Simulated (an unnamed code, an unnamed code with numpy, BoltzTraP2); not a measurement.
# Band extrema and thermoelectric coefficients of NaC, part 3 of 3

Aim: where do the bands of NaC have their extrema, how heavy are electrons and holes, and what Seebeck coefficient follows?

unnamed code; DFT PBE, scalar-relativistic, plane waves, PAW.

So far, gap on the ground-state mesh (eV): step 2 (a first look on a coarse mesh) 3.68; step 3 (rough relaxation) 3.51; step 4 (relaxing the structure) 3.50; step 5 (tighter thresholds) 3.50; step 7 (curvature at the band edges) 3.50.

### 8. Boltzmann transport at constant relaxation time

Boltzmann transport with one relaxation time: doping only moves the chemical potential, and τ drops out of the Seebeck and Hall coefficients.

This step: DFT PBE, scalar-relativistic, plane waves, PAW (unnamed code with numpy post-processing).

This step gave:

```
hole density-of-states mass at 300 K     : 8.51 m_e, all valleys
electron density-of-states mass at 300 K : 1.46 m_e, all valleys; rough where light
gap used                                 : 3.502 eV
```

Rigid bands, constant relaxation time; rows that the mesh does not resolve are left out. Transport, by row, the first 40 of 48 rows:

| T (K) | doping (cm^-3, + holes) | mu - E_VBM (eV) | S x (uV/K) | S y (uV/K) | S z (uV/K) | sigma/tau x (1/(Ω m s)) | sigma/tau y (1/(Ω m s)) | sigma/tau z (1/(Ω m s)) | kappa_e/tau x (W/(m K s)) | kappa_e/tau y (W/(m K s)) | kappa_e/tau z (W/(m K s)) | S² sigma/tau x (W/(m K² s)) | S² sigma/tau y (W/(m K² s)) | S² sigma/tau z (W/(m K² s)) | R_H, B along z (cm³/C) | Lorenz number (1e-8 V²/K²) | conductivity mass (m_e) | minority/majority carriers | mean S with tau ~ 1/DOS (uV/K) |
| --- | --- | --- | --- | --- | --- | --- | --- | --- | --- | --- | --- | --- | --- | --- | --- | --- | --- | --- | --- |
| 300 | -1.00e21 | 3.729 | -52.7 | -48.8 | -24.4 | 3.68e19 | 3.36e19 | 1.20e19 | 2.67e14 | 2.39e14 | 7.42e13 | 1.02e11 | 8.00e10 | 7.13e9 | -0.00624 | 2.35 | 1.03 | 1.40e-63 | -15.3 |
| 300 | -3.00e20 | 3.606 | -97.6 | -94.3 | -82.8 | 1.14e19 | 1.09e19 | 4.99e18 | 7.54e13 | 7.16e13 | 3.02e13 | 1.09e11 | 9.68e10 | 3.42e10 | -0.0208 | 2.17 | 0.93 | 5.60e-61 | -59.9 |
| 300 | -1.00e20 | 3.542 | -166.5 | -161.4 | -152.5 | 3.77e18 | 3.73e18 | 1.82e18 | 2.32e13 | 2.26e13 | 1.02e13 | 1.05e11 | 9.71e10 | 4.24e10 | -0.0624 | 2 | 0.907 | 1.90e-59 | -121.3 |
| 300 | -3.00e19 | 3.498 | -259.4 | -253.2 | -245.4 | 1.12e18 | 1.13e18 | 5.66e17 | 6.60e12 | 6.52e12 | 2.99e12 | 7.56e10 | 7.26e10 | 3.41e10 | -0.208 | 1.9 | 0.899 | 3.60e-58 | -208.7 |
| 300 | -1.00e19 | 3.465 | -350.8 | -344.1 | -336.8 | 3.73e17 | 3.79e17 | 1.91e17 | 2.16e12 | 2.14e12 | 9.86e11 | 4.59e10 | 4.49e10 | 2.16e10 | -0.624 | 1.87 | 0.897 | 3.80e-57 | -298 |
| 300 | -3.00e18 | 3.433 | -453.4 | -446.5 | -439.3 | 1.12e17 | 1.14e17 | 5.74e16 | 6.43e11 | 6.39e11 | 2.95e11 | 2.30e10 | 2.27e10 | 1.11e10 | -2.08 | 1.86 | 0.896 | 4.40e-56 | -399.7 |
| 300 | -1.00e18 | 3.404 | -547.7 | -540.8 | -533.6 | 3.72e16 | 3.80e16 | 1.92e16 | 2.14e11 | 2.13e11 | 9.81e10 | 1.12e10 | 1.11e10 | 5.46e9 | -6.24 | 1.85 | 0.896 | 4.10e-55 | -493.8 |
| 300 | -1.00e17 | 3.344 | -745.9 | -739.1 | -731.9 | 3.72e15 | 3.80e15 | 1.92e15 | 2.14e10 | 2.12e10 | 9.81e9 | 2.07e9 | 2.08e9 | 1.03e9 | -62.4 | 1.85 | 0.896 | 4.10e-53 | -692 |
| 300 | 1.00e17 | 0.2259 | 960.5 | 963.7 | 979.5 | 4.02e14 | 2.58e15 | 7.36e13 | 1.74e9 | 1.17e10 | 5.47e8 | 3.71e8 | 2.40e9 | 70600000 | 53.2 | 1.52 | 2.77 | 4.10e-53 | 930.2 |
| 300 | 1.00e18 | 0.1663 | 762.1 | 765.3 | 781.2 | 4.02e15 | 2.58e16 | 7.36e14 | 1.74e10 | 1.17e11 | 5.46e9 | 2.33e9 | 1.51e10 | 4.49e8 | 5.32 | 1.52 | 2.77 | 4.10e-55 | 731.9 |
| 300 | 3.00e18 | 0.1379 | 667.5 | 670.7 | 686.6 | 1.20e16 | 7.74e16 | 2.21e15 | 5.23e10 | 3.51e11 | 1.64e10 | 5.37e9 | 3.48e10 | 1.04e9 | 1.77 | 1.52 | 2.77 | 4.50e-56 | 637.3 |
| 300 | 1.00e19 | 0.1067 | 563.8 | 567 | 583.1 | 4.02e16 | 2.58e17 | 7.35e15 | 1.74e11 | 1.17e12 | 5.46e10 | 1.28e10 | 8.29e10 | 2.50e9 | 0.531 | 1.53 | 2.77 | 4.10e-57 | 533.8 |
| 300 | 3.00e19 | 0.078 | 469.3 | 472.5 | 489.3 | 1.20e17 | 7.73e17 | 2.20e16 | 5.23e11 | 3.51e12 | 1.64e11 | 2.65e10 | 1.73e11 | 5.27e9 | 0.177 | 1.53 | 2.77 | 4.50e-58 | 439.8 |
| 300 | 1.00e20 | 0.046 | 366.1 | 369.3 | 388.4 | 4.00e17 | 2.57e18 | 7.27e16 | 1.74e12 | 1.17e13 | 5.42e11 | 5.36e10 | 3.50e11 | 1.10e10 | 0.0529 | 1.53 | 2.78 | 3.90e-59 | 338.5 |
| 300 | 3.00e20 | 0.015 | 273 | 276.1 | 301.3 | 1.19e18 | 7.65e18 | 2.15e17 | 5.21e12 | 3.52e13 | 1.60e12 | 8.85e10 | 5.83e11 | 1.95e10 | 0.0175 | 1.55 | 2.8 | 3.90e-60 | 250.1 |
| 300 | 1.00e21 | -0.0252 | 172.9 | 176.1 | 216.7 | 3.85e18 | 2.50e19 | 7.15e17 | 1.75e13 | 1.20e14 | 5.11e12 | 1.15e11 | 7.74e11 | 3.36e10 | 0.00509 | 1.61 | 2.86 | 2.50e-61 | 161.6 |
| 600 | -1.00e21 | 3.714 | -102.2 | -93.7 | -45.6 | 3.64e19 | 3.25e19 | 1.03e19 | 4.98e14 | 4.21e14 | 9.39e13 | 3.81e11 | 2.85e11 | 2.14e10 | -0.00624 | 2.13 | 1.07 | 1.10e-31 | -45.1 |
| 600 | -3.00e20 | 3.582 | -170.9 | -164 | -134.1 | 1.12e19 | 1.05e19 | 4.32e18 | 1.44e14 | 1.28e14 | 3.74e13 | 3.28e11 | 2.82e11 | 7.76e10 | -0.0208 | 1.98 | 0.975 | 4.60e-30 | -111.5 |
| 600 | -1.00e20 | 3.501 | -253.3 | -246.1 | -221.1 | 3.75e18 | 3.58e18 | 1.57e18 | 4.61e13 | 4.16e13 | 1.32e13 | 2.41e11 | 2.17e11 | 7.68e10 | -0.0625 | 1.89 | 0.95 | 6.60e-29 | -192.1 |
| 600 | -3.00e19 | 3.43 | -352.4 | -345 | -321.7 | 1.12e18 | 1.08e18 | 4.86e17 | 1.36e13 | 1.23e13 | 4.01e12 | 1.40e11 | 1.29e11 | 5.03e10 | -0.208 | 1.85 | 0.942 | 8.80e-28 | -290.1 |
| 600 | -1.00e19 | 3.37 | -445.8 | -438.2 | -415.4 | 3.75e17 | 3.62e17 | 1.63e17 | 4.49e12 | 4.10e12 | 1.34e12 | 7.45e10 | 6.95e10 | 2.82e10 | -0.625 | 1.84 | 0.939 | 8.30e-27 | -383 |
| 600 | -3.00e18 | 3.307 | -549 | -541.5 | -518.8 | 1.12e17 | 1.09e17 | 4.92e16 | 1.34e12 | 1.23e12 | 4.03e11 | 3.39e10 | 3.18e10 | 1.32e10 | -2.08 | 1.84 | 0.939 | 9.40e-26 | -486.1 |
| 600 | -1.00e18 | 3.25 | -643.6 | -636 | -613.4 | 3.75e16 | 3.62e16 | 1.64e16 | 4.48e11 | 4.09e11 | 1.34e11 | 1.55e10 | 1.46e10 | 6.17e9 | -6.25 | 1.83 | 0.938 | 8.50e-25 | -580.6 |
| 600 | -1.00e17 | 3.131 | -841.9 | -834.4 | -811.8 | 3.75e15 | 3.62e15 | 1.64e15 | 4.48e10 | 4.09e10 | 1.34e10 | 2.66e9 | 2.52e9 | 1.08e9 | -62.5 | 1.83 | 0.938 | 8.50e-23 | -778.9 |
| 600 | 1.00e17 | 0.5034 | 1015 | 1022 | 1075 | 3.47e14 | 2.33e15 | 9.10e13 | 2.29e9 | 1.64e10 | 9.97e8 | 3.58e8 | 2.43e9 | 1.05e8 | 48.3 | 1.19 | 3.05 | 8.50e-23 | 1010 |
| 600 | 1.00e18 | 0.3843 | 816.5 | 823.7 | 877 | 3.47e15 | 2.33e16 | 9.10e14 | 2.29e10 | 1.64e11 | 9.97e9 | 2.32e9 | 1.58e10 | 6.99e8 | 4.83 | 1.19 | 3.05 | 8.50e-25 | 811.7 |
| 600 | 3.00e18 | 0.3275 | 721.8 | 729 | 782.3 | 1.04e16 | 6.99e16 | 2.73e15 | 6.86e10 | 4.92e11 | 2.99e10 | 5.43e9 | 3.71e10 | 1.67e9 | 1.61 | 1.19 | 3.06 | 9.50e-26 | 717 |
| 600 | 1.00e19 | 0.2652 | 618 | 625.3 | 678.6 | 3.47e16 | 2.33e17 | 9.10e15 | 2.29e11 | 1.64e12 | 9.97e10 | 1.33e10 | 9.10e10 | 4.19e9 | 0.483 | 1.19 | 3.06 | 8.50e-27 | 613.3 |
| 600 | 3.00e19 | 0.2081 | 523.4 | 530.6 | 584 | 1.04e17 | 6.98e17 | 2.73e16 | 6.86e11 | 4.93e12 | 2.99e11 | 2.85e10 | 1.97e11 | 9.32e9 | 0.161 | 1.19 | 3.06 | 9.40e-28 | 518.8 |
| 600 | 1.00e20 | 0.1451 | 419.6 | 426.9 | 480.4 | 3.46e17 | 2.32e18 | 9.13e16 | 2.29e12 | 1.64e13 | 9.98e11 | 6.10e10 | 4.23e11 | 2.11e10 | 0.0482 | 1.19 | 3.06 | 8.30e-29 | 415.3 |
| 600 | 3.00e20 | 0.086 | 324.8 | 332.2 | 386.2 | 1.03e18 | 6.94e18 | 2.76e17 | 6.89e12 | 4.95e13 | 3.00e12 | 1.09e11 | 7.66e11 | 4.12e10 | 0.016 | 1.2 | 3.08 | 8.90e-30 | 321.5 |
| 600 | 1.00e21 | 0.0156 | 220.5 | 228.3 | 283.2 | 3.36e18 | 2.27e19 | 9.54e17 | 2.32e13 | 1.67e14 | 1.02e13 | 1.63e11 | 1.19e12 | 7.65e10 | 0.00468 | 1.23 | 3.12 | 6.80e-31 | 220.1 |
| 900 | -1.00e21 | 3.692 | -141.7 | -128.9 | -67.3 | 3.60e19 | 3.11e19 | 8.59e18 | 6.84e14 | 5.39e14 | 9.72e13 | 7.24e11 | 5.17e11 | 3.88e10 | -0.00625 | 1.94 | 1.12 | 6.00e-21 | -77.8 |
| 900 | -3.00e20 | 3.543 | -224 | -212.7 | -165.1 | 1.10e19 | 9.97e18 | 3.53e18 | 2.05e14 | 1.67e14 | 3.51e13 | 5.53e11 | 4.51e11 | 9.63e10 | -0.0208 | 1.84 | 1.03 | 1.40e-19 | -153.9 |
| 900 | -1.00e20 | 3.439 | -311.3 | -300.2 | -257.1 | 3.69e18 | 3.39e18 | 1.28e18 | 6.75e13 | 5.59e13 | 1.23e13 | 3.58e11 | 3.06e11 | 8.49e10 | -0.0625 | 1.8 | 1.01 | 1.60e-18 | -239.9 |
| 900 | -3.00e19 | 3.339 | -412.3 | -401.3 | -359.8 | 1.11e18 | 1.02e18 | 3.97e17 | 2.01e13 | 1.68e13 | 3.77e12 | 1.89e11 | 1.65e11 | 5.14e10 | -0.208 | 1.78 | 1 | 1.90e-17 | -340.5 |
| 900 | -1.00e19 | 3.252 | -506.2 | -495.2 | -454.2 | 3.70e17 | 3.42e17 | 1.34e17 | 6.70e12 | 5.59e12 | 1.26e12 | 9.48e10 | 8.39e10 | 2.75e10 | -0.625 | 1.78 | 0.999 | 1.80e-16 | -434.2 |
| 900 | -3.00e18 | 3.158 | -609.6 | -598.6 | -557.8 | 1.11e17 | 1.03e17 | 4.02e16 | 2.01e12 | 1.68e12 | 3.80e11 | 4.13e10 | 3.68e10 | 1.25e10 | -2.08 | 1.78 | 0.998 | 2.00e-15 | -537.6 |
| 900 | -1.00e18 | 3.072 | -704.2 | -693.2 | -652.4 | 3.70e16 | 3.43e16 | 1.34e16 | 6.69e11 | 5.58e11 | 1.27e11 | 1.84e10 | 1.65e10 | 5.70e9 | -6.25 | 1.78 | 0.998 | 1.80e-14 | -632.2 |
| 900 | -1.00e17 | 2.893 | -902.6 | -891.6 | -850.8 | 3.70e15 | 3.43e15 | 1.34e15 | 6.69e10 | 5.58e10 | 1.27e10 | 3.02e9 | 2.72e9 | 9.70e8 | -62.5 | 1.78 | 0.998 | 1.80e-12 | -830.6 |

Mean of the diagonal. Seebeck coefficient against p-type doping:

| p-type doping (cm^-3) | 300 K (μV/K) | 600 K (μV/K) | 900 K (μV/K) |
| --- | --- | --- | --- |
| 1.0e17 | 968 | 1038 | 1064 |
| 1.0e18 | 770 | 839 | 865 |
| 3.0e18 | 675 | 744 | 771 |
| 1.0e19 | 571 | 641 | 667 |
| 3.0e19 | 477 | 546 | 572 |
| 1.0e20 | 375 | 442 | 468 |
| 3.0e20 | 284 | 348 | 373 |
| 1.0e21 | 189 | 244 | 269 |

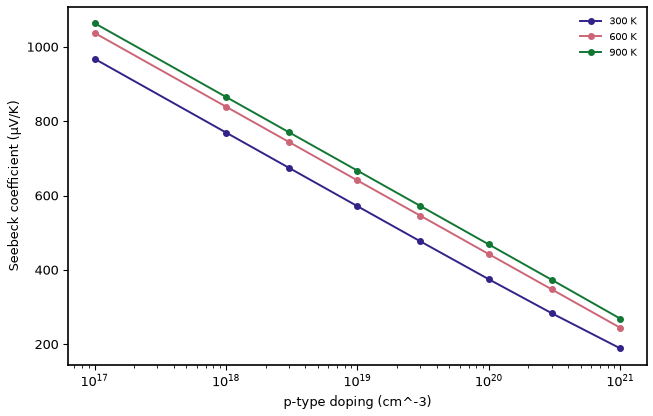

Seebeck coefficient against p-type doping.

The density of states has structure finer than the step of the table below, so its rows give means over 0.5 eV, whole bins alone (the curve runs from -1.5 to 4.98 eV). Peaks (eV: height): -1.10: 6.50, -0.38: 5.15, 4.58: 3.23.

Density of states against energy, zero at the valence-band maximum; means over each step:

| energy (eV) | density of states (states/eV/cell) |
| --- | --- |
| -1.0 | 4.19 |
| -0.5 | 2.57 |
| 0.0 | 1.57 |
| 0.5 | 0 |
| 1.0 | 0 |
| 1.5 | 0 |
| 2.0 | 0 |
| 2.5 | 0 |
| 3.0 | 0 |
| 3.5 | 0.164 |
| 4.0 | 0.959 |
| 4.5 | 1.94 |

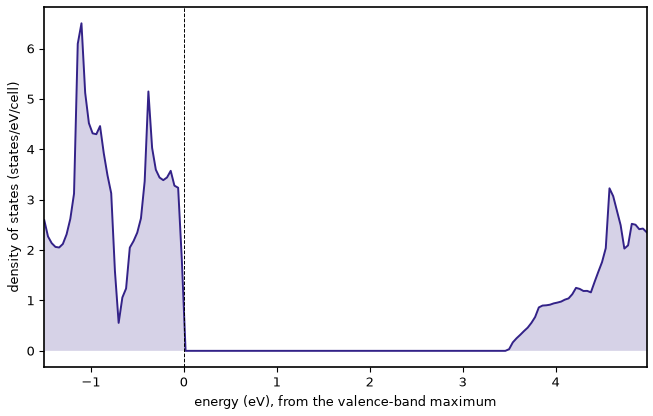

Density of states, plotted against energy.

Settings: bands on 12×12×12 points, 1647 star functions (5 a point), sums on 63×72×77; no shift of the gap.

The thermal density-of-states mass of electrons, 1.5 mₑ, agrees with 1.4 mₑ from the curvature and the valley count.

### 9. The same bands in BoltzTraP2

BoltzTraP2 reads the same dense bands, as an independent check.

This step: DFT PBE, scalar-relativistic, plane waves, PAW; rigid bands, constant relaxation time (BoltzTraP2 26.3.1).

On the command line:

```sh
$ btp2 -vv -n 2 interpolate -m 5 -e -0.13 -E 0.13 boltztrap.boltztrap
$ btp2 -vv -n 2 integrate interpolation.bt2 250:800:250
```

Numbers of over 12 decimals in the logs are rounded to 6 here.

Output:

```text
[... loader messages cut ...]
INFO    │ successfully loaded a VASP calculation
INFO    │ Fermi energy: 0.112755
INFO    │ Number of independent second-order linear response tensors: 3
INFO    │ Nvalence (before BANDANA) = 26.0
INFO    │ BANDANA output
INFO    │ 10 -0.023297 0.011184 True
INFO    │ 11 -0.00549381 0.023182 True
INFO    │ 12 0.022887 0.048410 True
INFO    │ 13 0.177100 0.269528 True
INFO    │ 14 0.219696 0.296003 True
INFO    │ Nvalence (after BANDANA chops off low and high lying bands) = 6.0
INFO    │ there are 280 irreducible k points in the input
INFO    │ 1400 irreducible k points have been requested
INFO    │ 8 unique rotations
INFO    │ 11200 total k points in the sphere
INFO    │ 1554 irreducible k points have been generated
INFO    │ the interpolation took 0.16 s
INFO    │ about to save the results to <dir>
INFO    │ saving the results took 0.0365 s
INFO    │ successfully loaded a BT2 calculation
INFO    │ Fermi energy: 0.112755
INFO    │ sucessfully loaded interpolation.bt2
INFO    │ rebuilding the bands took 0.152 s
INFO    │ computing the DOS took 0.0739 s
INFO    │ smoothing the DOS took 0.000589 s
INFO    │ Temperatures: [250. 500. 750.]
INFO    │ Fermi level from DFT: 0.112755
INFO    │ Refined Fermi level: 0.112956
INFO    │ Intrinsic chemical potential for each T: [0.11295594 0.11295594 0.11295594]
INFO    │ Chemical potentials: [-1.33131860e-03 -9.35860946e-04 -5.40403293e-04 -1.44945641e-04
INFO    │  ...
INFO    │ computing the FD moments took 0.18 s
INFO    │ trace output file: interpolation.trace
INFO    │ conductivity/seebeck output file: interpolation.condtens
INFO    │ Hall coefficient output file: interpolation.halltens
INFO    │ JSON output file: interpolation.btj
```

Elapsed: 3.7 s, on 2 threads of Arm Neoverse V2, shared host; peak memory 0.44 GiB; 3.9 s of CPU time.

Resolved: 1.6 or more steps of the interpolation mesh to the thermal or Fermi wavevector, and some 400 points in the thermal shell; interpolated between the rows of .condtens and .halltens to the stated doping. Transport, by row:

| T (K) | doping (cm^-3, + holes) | mu - E_VBM (eV) | S x (uV/K) | S y (uV/K) | S z (uV/K) | sigma/tau x (1/(Ω m s)) | sigma/tau y (1/(Ω m s)) | sigma/tau z (1/(Ω m s)) | kappa_e/tau x (W/(m K s)) | kappa_e/tau y (W/(m K s)) | kappa_e/tau z (W/(m K s)) | R_H xyz, B along z (cm³/C) | resolved by the mesh |
| --- | --- | --- | --- | --- | --- | --- | --- | --- | --- | --- | --- | --- | --- |
| 250 | -1.00e21 | 3.73 | -41.4 | -39.6 | -20.5 | 3.72e19 | 3.38e19 | 1.22e19 | 2.21e14 | 2.00e14 | 6.61e13 | -0.00622 | no |
| 250 | -3.00e20 | 3.608 | -85.4 | -80.6 | -70.9 | 1.15e19 | 1.10e19 | 5.10e18 | 6.37e13 | 6.11e13 | 2.68e13 | -0.0207 | no |
| 250 | -1.00e20 | 3.547 | -146.7 | -141.4 | -135.5 | 3.80e18 | 3.76e18 | 1.86e18 | 1.97e13 | 1.96e13 | 8.99e12 | -0.0623 | no |
| 250 | -3.00e19 | 3.507 | -235.9 | -228.4 | -225.9 | 1.14e18 | 1.16e18 | 5.79e17 | 5.62e12 | 5.63e12 | 2.60e12 | -0.204 | no |
| 250 | -1.00e19 | 3.479 | -325.6 | -317.6 | -316.1 | 3.80e17 | 3.94e17 | 1.96e17 | 1.83e12 | 1.85e12 | 8.56e11 | -0.606 | no |
| 250 | -1.00e18 | 3.427 | -521.7 | -513.5 | -512.3 | 3.81e16 | 3.97e16 | 1.97e16 | 1.81e11 | 1.83e11 | 8.51e10 | -6.02 | no |
| 250 | 1.00e18 | 0.1327 | 743.3 | 745.6 | 742.3 | 4.09e15 | 2.62e16 | 7.36e14 | 1.60e10 | 1.05e11 | 4.58e9 | 5.45 | yes |
| 250 | 1.00e19 | 0.083 | 545.1 | 547.4 | 544.7 | 4.09e16 | 2.62e17 | 7.35e15 | 1.60e11 | 1.05e12 | 4.61e10 | 0.544 | yes |
| 250 | 3.00e19 | 0.059 | 450.8 | 453.1 | 451.3 | 1.22e17 | 7.85e17 | 2.19e16 | 4.80e11 | 3.15e12 | 1.38e11 | 0.181 | yes |
| 250 | 1.00e20 | 0.0321 | 348.2 | 350.5 | 351.8 | 4.07e17 | 2.61e18 | 7.18e16 | 1.60e12 | 1.05e13 | 4.57e11 | 0.0541 | yes |
| 250 | 3.00e20 | 0.0056 | 256.3 | 258.5 | 268.5 | 1.21e18 | 7.75e18 | 2.07e17 | 4.76e12 | 3.14e13 | 1.35e12 | 0.0178 | yes |
| 250 | 1.00e21 | -0.0298 | 158.8 | 160.9 | 193.6 | 3.90e18 | 2.52e19 | 6.64e17 | 1.59e13 | 1.06e14 | 4.24e12 | 0.00517 | yes |
| 500 | -1.00e21 | 3.72 | -86.5 | -79.7 | -38.4 | 3.66e19 | 3.29e19 | 1.09e19 | 4.27e14 | 3.67e14 | 9.12e13 | -0.00624 | yes |
| 500 | -3.00e20 | 3.592 | -149.1 | -143.5 | -120.4 | 1.13e19 | 1.07e19 | 4.58e18 | 1.21e14 | 1.10e14 | 3.68e13 | -0.0208 | no |
| 500 | -1.00e20 | 3.518 | -228.7 | -222.4 | -204.3 | 3.79e18 | 3.65e18 | 1.67e18 | 3.84e13 | 3.58e13 | 1.28e13 | -0.0621 | yes |
| 500 | -3.00e19 | 3.456 | -326.6 | -319.6 | -303.5 | 1.14e18 | 1.11e18 | 5.16e17 | 1.13e13 | 1.06e13 | 3.88e12 | -0.206 | yes |
| 500 | -1.00e19 | 3.405 | -419.5 | -412.3 | -396.8 | 3.79e17 | 3.71e17 | 1.74e17 | 3.72e12 | 3.51e12 | 1.29e12 | -0.619 | yes |
| 500 | -1.00e18 | 3.305 | -617 | -609.7 | -594.6 | 3.79e16 | 3.72e16 | 1.74e16 | 3.70e11 | 3.50e11 | 1.29e11 | -6.18 | yes |
| 500 | 1.00e18 | 0.3098 | 803.8 | 810.3 | 858.3 | 3.64e15 | 2.40e16 | 8.42e14 | 2.14e10 | 1.55e11 | 8.32e9 | 4.98 | yes |
| 500 | 1.00e19 | 0.2105 | 605.5 | 611.9 | 660.3 | 3.64e16 | 2.40e17 | 8.43e15 | 2.15e11 | 1.55e12 | 8.42e10 | 0.498 | yes |
| 500 | 3.00e19 | 0.1629 | 510.8 | 517.2 | 565.8 | 1.09e17 | 7.21e17 | 2.53e16 | 6.46e11 | 4.66e12 | 2.53e11 | 0.166 | yes |
| 500 | 1.00e20 | 0.1102 | 407.1 | 413.6 | 462.6 | 3.62e17 | 2.40e18 | 8.46e16 | 2.16e12 | 1.55e13 | 8.42e11 | 0.0497 | yes |
| 500 | 3.00e20 | 0.0605 | 312.5 | 319.1 | 369.3 | 1.08e18 | 7.16e18 | 2.56e17 | 6.48e12 | 4.68e13 | 2.52e12 | 0.0164 | yes |
| 500 | 1.00e21 | 2.00e-4 | 208.7 | 216 | 268.6 | 3.51e18 | 2.35e19 | 8.86e17 | 2.19e13 | 1.59e14 | 8.48e12 | 0.00482 | yes |
| 750 | -1.00e21 | 3.704 | -123.1 | -112.5 | -56.3 | 3.63e19 | 3.18e19 | 9.40e18 | 5.96e14 | 4.87e14 | 9.52e13 | -0.00625 | yes |
| 750 | -3.00e20 | 3.564 | -199.5 | -190.5 | -151.1 | 1.12e19 | 1.02e19 | 3.92e18 | 1.76e14 | 1.50e14 | 3.62e13 | -0.0208 | yes |
| 750 | -1.00e20 | 3.472 | -284.7 | -275.7 | -241.5 | 3.74e18 | 3.50e18 | 1.43e18 | 5.74e13 | 4.97e13 | 1.28e13 | -0.0623 | yes |
| 750 | -3.00e19 | 3.387 | -385 | -375.8 | -343.6 | 1.12e18 | 1.06e18 | 4.42e17 | 1.70e13 | 1.48e13 | 3.92e12 | -0.207 | yes |
| 750 | -1.00e19 | 3.314 | -478.6 | -469.4 | -437.7 | 3.75e17 | 3.54e17 | 1.48e17 | 5.65e12 | 4.94e12 | 1.31e12 | -0.622 | yes |
| 750 | -1.00e18 | 3.164 | -676.5 | -667.3 | -635.9 | 3.75e16 | 3.54e16 | 1.49e16 | 5.63e11 | 4.93e11 | 1.31e11 | -6.22 | yes |
| 750 | 1.00e18 | 0.4994 | 830.8 | 837.6 | 895 | 3.22e15 | 2.20e16 | 9.92e14 | 2.43e10 | 1.68e11 | 1.22e10 | 4.63 | yes |
| 750 | 1.00e19 | 0.3505 | 632.4 | 639.2 | 696.6 | 3.22e16 | 2.20e17 | 9.92e15 | 2.44e11 | 1.68e12 | 1.22e11 | 0.463 | yes |
| 750 | 3.00e19 | 0.2793 | 537.8 | 544.5 | 602 | 9.65e16 | 6.60e17 | 2.98e16 | 7.33e11 | 5.04e12 | 3.66e11 | 0.154 | yes |
| 750 | 1.00e20 | 0.2007 | 434 | 440.7 | 498.2 | 3.21e17 | 2.20e18 | 9.96e16 | 2.45e12 | 1.68e13 | 1.22e12 | 0.0462 | yes |
| 750 | 3.00e20 | 0.1275 | 339.1 | 345.8 | 403.5 | 9.56e17 | 6.56e18 | 3.01e17 | 7.37e12 | 5.04e13 | 3.69e12 | 0.0153 | yes |
| 750 | 1.00e21 | 0.0417 | 234.5 | 241.4 | 299.2 | 3.11e18 | 2.15e19 | 1.03e18 | 2.48e13 | 1.69e14 | 1.26e13 | 0.00447 | yes |

### 10. Results

```yaml
gap: 3.502 eV, indirect
valence_band_maximum: W
conduction_band_minimum: T
electron_masses_m: 0.727, 0.737, 1.33
electron_valleys: 2
hole_masses_m: 0.89, 5.12, 12.6
hole_valleys: 2
seebeck_coefficient_at_300_k_n_type_1e19_cm_minus3_x_y_z: -351, -344, -337 µV/K
seebeck_coefficient_at_300_k_p_type_1e19_cm_minus3_x_y_z: 564, 567, 583 µV/K
```

NaC has an indirect gap of 3.50 eV at this level, from W to T, with conductivity masses of 0.86 mₑ (from the curvature) for electrons and 2.1 mₑ for holes. The conduction valley is anisotropic: its heaviest mass is 1.8 times its lightest. At 1e20 cm⁻³ and 300 K the power factor over τ is larger for holes, by a factor of 1.7; equal relaxation times are assumed, which favours heavy bands. Between 1e17 and 1e18 cm⁻³ the Seebeck coefficient of holes falls by 198 µV/K, the (k/e) ln 10 = 198 µV/K a decade of a non-degenerate gas. At 300 K and 1e18 cm⁻³ the holes give a Lorenz number of 1.52e-8 V²/K², against 1.86e-8 for one parabolic band: bands that are flat along one direction or narrow against kT pull it down (1.49e-8 in two dimensions). Semilocal functionals usually give gaps that are too small, and light masses that are too light along with them.

[Launcher and loader lines and one remark on files are left out of these logs.]

[Logs are printed without paths, hosts, clocks, repeated set-up lines and the standing remarks that a program may print on its own settings, such as how far it seeks lower states.]

[Hosts, paths, dates, database ids (printed as entryN), source tags and the programs' standing remarks are cut or masked in the printed files.]
